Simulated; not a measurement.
# InHg: the cost of one run

Computed with an electronic-structure code (DFT PBEsol, scalar-relativistic, plane waves, PAW, unless a step's input says otherwise).

3 further runs of the same task are left out: 1 that didn't finish, 2 set aside as unsound or not needed.

## Step 1: The starting structure

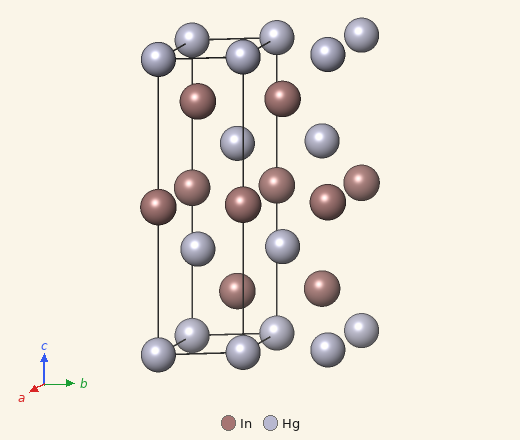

Start, viewed slightly off an axis; indium brown, mercury light grey. 1×2×1 cells are drawn. Atoms on the faces are drawn again on the opposite ones. The cell drawn here is the conventional one.

As a file:

```
CELL_PARAMETERS angstrom
1.81420 1.04743 4.32232
-1.81420 1.04743 4.32232
0.00000 -2.09486 4.32232
ATOMIC_POSITIONS crystal
In 0.50000 0.50000 0.50000
Hg 0.00000 0.00000 0.00000
```

This cell was relaxed beforehand with the same method: volume 24.64 Å³/atom, gap on the mesh none (metal).

## Step 2: The bulk in the cell of the plane

File input.yaml:

```yaml
crystal:
  lattice:
    - [3.628404041, 0.0, 0.0]
    - [-1.8142020205, 3.1422900747, 0.0]
    - [1.8142020205, 1.0474300249, 4.322316921]
  atoms:
    - { symbol: In, position: [0.0, 0.5, 0.5] }
    - { symbol: Hg, position: [0.0, 0.0, 0.0] }
basis:
  ecutwfc: 420
kpoints:
  mp_grid: { grid: [12, 12, 8] }
hamiltonian:
  xc: pbesol
scf:
  occupations: { method: gaussian, width: 0.1 }
output:
  forces: true
  stress: true
  eigenvalues: true
  write_density: true
  write_potential: true
  elf: true
  volumetric_format: npy
```

Started as:

```console
$ dft run input.yaml --threads 2 --pin off --max-ram 5632MiB --backend cpu --events-out ev --progress --plain --runs-dir out
```

Q: Estimate wall time and peak memory on 2 threads of Arm Neoverse V1, shared host.

About 11 s, with a peak of 0.53 GiB.
